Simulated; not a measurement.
# SiH₂S₂: reading failed and doubtful runs

Aim: try 3 inputs for SiH₂S₂ as typed, read how each ends, and find what has to change.

Computed with an electronic-structure code, Gaussian basis. Level: the settings change from run to run.

### 1 The molecule

An earlier PBE0-D4 in a triple-zeta def2 set relaxation fixed the geometry.

5 atoms, charge 0, spin multiplicity 1.

Atoms are counted from 1 here; the program's logs count them from 0.

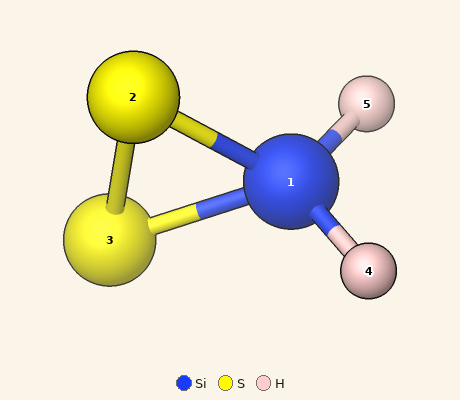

The structure; silicon blue, sulfur yellow, hydrogen pink; atoms are numbered from 1 in the order of the file.

### 2 Attempt 1

File in.yaml:

```yaml
crystal:
  periodic: [false, false, false]
  atoms:
    - {symbol: Si, position_ang: [-0.240247, 0.214394, -0.210251]}
    - {symbol: S, position_ang: [1.730736, -0.309945, 0.266533]}
    - {symbol: S, position_ang: [0.066736, -1.347206, 1.151438]}
    - {symbol: H, position_ang: [-0.743894, -0.126035, -1.556382]}
    - {symbol: H, position_ang: [-0.763429, 1.495092, 0.307161]}
basis:
  gaussian: {orbitals: def2-TZVP, final_grid: {core_spheres: 1, valence_spheres: 1, degree: 5}}
hamiltonian: {xc: {name: PBE}}
accuracy: high
output: {forces: true}
```

On the command line:

```bash
> dft run in.yaml --threads 2 --pin off --events-out ev --progress --plain --max-ram 4352MiB
```

Output:

```text
Functional definition: PBE
  name "PBE"
  cite "Perdew, Burke & Ernzerhof, Phys. Rev. Lett. 77, 3865 (1996) doi:10.1103/PhysRevLett.77.3865"
  parent pbe
  parameter kappa = 0.804
  parameter beta = 0.06672455060314922
  exchange = pbe_x(kappa = kappa, mu = beta*pi^2/3)
  correlation = pbe_c(beta = beta)
2088 factors; integrals over basis functions are off by at most 3.5e-9 eV
mean field evaluation 1: about -29567.8544 eV, gradient 2.1e1 eV
mean field evaluation 2: about -29567.1554 eV, gradient 2.8e1 eV
mean field evaluation 4: about -29569.2757 eV, gradient 1.7e0 eV
mean field evaluation 8: about -29563.1296 eV, gradient 1.6e1 eV
mean field evaluation 16: about -29563.8779 eV, gradient 2.1e-2 eV
mean field evaluation 32: about -29563.8779 eV, gradient 6.6e-8 eV
mean field -29563.87789674 eV, -1086.4524735892 hartree, gradient 6.5e-8 eV, S^2 0.000000; 0 other end points of the search recorded, 0 dependent functions left out
the calculation of the forces begins
reference -29563.87789997 eV, -1086.4524737076 hartree; 24, 24 occupied and 99, 99 virtual orbitals, 2088 factors
Total energy: -29563.87789997 eV, -1086.4524737076 hartree
Atom 0 at    -0.240247     0.214394    -0.210251 Å, force     9.887804    -9.054284     7.980123 eV/Å
Atom 1 at     1.730736    -0.309945     0.266533 Å, force   -16.274501    -1.505570     1.139229 eV/Å
Atom 2 at     0.066736    -1.347206     1.151438 Å, force     5.047872    11.785819   -10.199874 eV/Å
Atom 3 at    -0.743894    -0.126035    -1.556382 Å, force     0.655761     0.520012     1.842676 eV/Å
Atom 4 at    -0.763429     1.495092     0.307161 Å, force     0.683063    -1.745977    -0.762154 eV/Å
Dipole moment:    -0.180521     0.165303    -0.145692 e Å
```

Run time: 3 s. Hardware: 2 threads of Arm Neoverse V2, shared host; peak memory 0.28 GiB.

**Diagnosis.** It ended without an error, which proves nothing about the input. The integration grid is far too coarse. Its energy carries the error of the grid. To mend it, drop final_grid and take the default grid.

### 3 Attempt 2

File in.yaml:

```yaml
crystal:
  periodic: [false, false, false]
  atoms:
    - {symbol: Si, position_ang: [-0.269856, 0.216120, -0.208361]}
    - {symbol: S, position_ang: [1.711157, -0.267318, 0.312252]}
    - {symbol: S, position_ang: [0.109453, -1.385355, 1.171197]}
    - {symbol: H, position_ang: [-0.717359, -0.126020, -1.511766]}
    - {symbol: H, position_ang: [-0.705128, 1.562428, 0.315394]}
basis:
  gaussian: {orbitals: aug-cc-pVTZ}
magnetization: {spin_polarized: true, initial_magnetization: 1}
hamiltonian: {xc: {name: B3LYP5}}
output: {forces: true}
```

The command is unchanged.

Output:

```text
Error: a molecule whose nuclei and cores have a total charge of 48 cannot have a net charge of 0 together with 1 unpaired electrons
```

It took 0.05 s on 2 threads of Arm Neoverse V2, shared host.

**Diagnosis.** Refused before any calculation. The number of unpaired electrons doesn't fit the electron count. Its coordinates are also moved off the relaxed structure. To mend it, make charge and initial_magnetization agree: an even electron count takes an even number of unpaired electrons.

### 4 Attempt 3

File in.yaml:

```yaml
crystal:
  periodic: [false, false, false]
  atoms:
    - {symbol: Si, position_ang: [-0.212987, 0.236912, -0.195889]}
    - {symbol: S, position_ang: [1.739258, -0.330490, 0.288909]}
    - {symbol: S, position_ang: [0.062351, -1.307171, 1.152400]}
    - {symbol: H, position_ang: [-0.747581, -0.117371, -1.550982]}
    - {symbol: H, position_ang: [-0.766130, 1.560653, 0.301152]}
basis:
  gaussian: {orbitals: "6-311G**", final_grid: {core_spheres: 5, valence_spheres: 4, degree: 11}}
hamiltonian: {xc: {name: r2SCAN0}, pseudopotentials: {relativity: scalar}}
output: {forces: true}
```

Launched as before.

Output:

```text
Error: <dir> can't be read: No such file or directory (os error 2)
```

It took 0.05 s on 2 threads of Arm Neoverse V2, shared host.

Diagnosis: The program refused the input before any cycle. The line that matters: «<dir> can't be read: No such file or directory (os error 2)» The program finds no basis under the name given. Fix: name a listed orbital basis. Its coordinates are also moved off the relaxed structure.

### 5 Summary

| attempt | level | ended | cause | time |
| --- | --- | --- | --- | --- |
| 1 | PBE/def2-TZVP | converged | the integration grid is far too coarse | 3 s |
| 2 | B3LYP5/aug-cc-pVTZ | refused | the number of unpaired electrons doesn't fit the electron count | 0.05 s |
| 3 | r2SCAN0/6-311G** | refused | the program finds no basis under the name given | 0.05 s |

1 converged, 2 refused. A refusal costs next to no computing time. The dangerous case is the input that converges on a wrong geometry, charge, spin, basis or grid: often only a look at the input shows it.
